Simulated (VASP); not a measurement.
# Magnetic order in a calculation of NiI₂

NiI₂ (space group R3̄m, No. 166). Collinear spins, PBEsol+U in VASP. Red arrows stand for moments up, blue ones for moments down; the arrows' direction in space is only a way to draw them. Other atoms are drawn small. Thin lines mark a cell that repeats in the calculation.

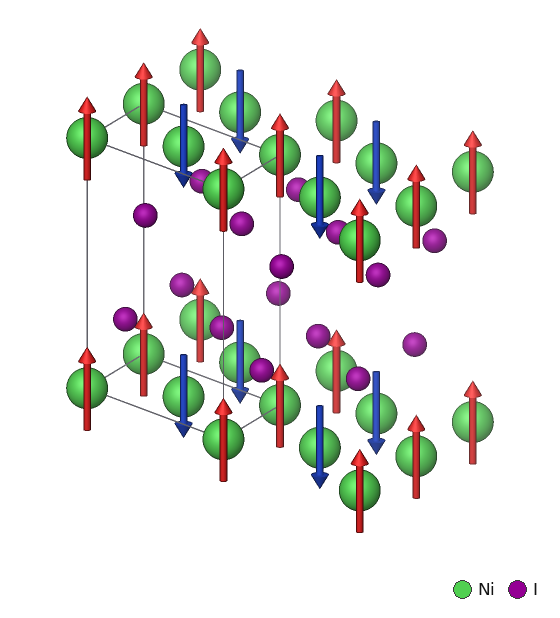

The Ni atoms carry 1.56 μB each, as VASP attributes them to the atoms. Counted once each, as many moments point up as down, so the order is antiferromagnetic; the picture shows some atoms more than once. Seen from any one Ni atom, of the 6 Ni at 3.89 Å, 2 are parallel and 4 antiparallel; of the 6 Ni at 6.74 Å, 2 are parallel and 4 antiparallel; of the 6 Ni at 6.92 Å, 4 are parallel and 2 antiparallel. One run doesn't tell whether another order has a lower energy.

Run time: 8.9 min on 4 MPI ranks of Intel Xeon 6975P-C (Granite Rapids), shared host (VASP, SCF, PBEsol+U, spin-polarised, NiI2, 6 atoms, k-mesh 10×10×5, cutoff 350 eV).
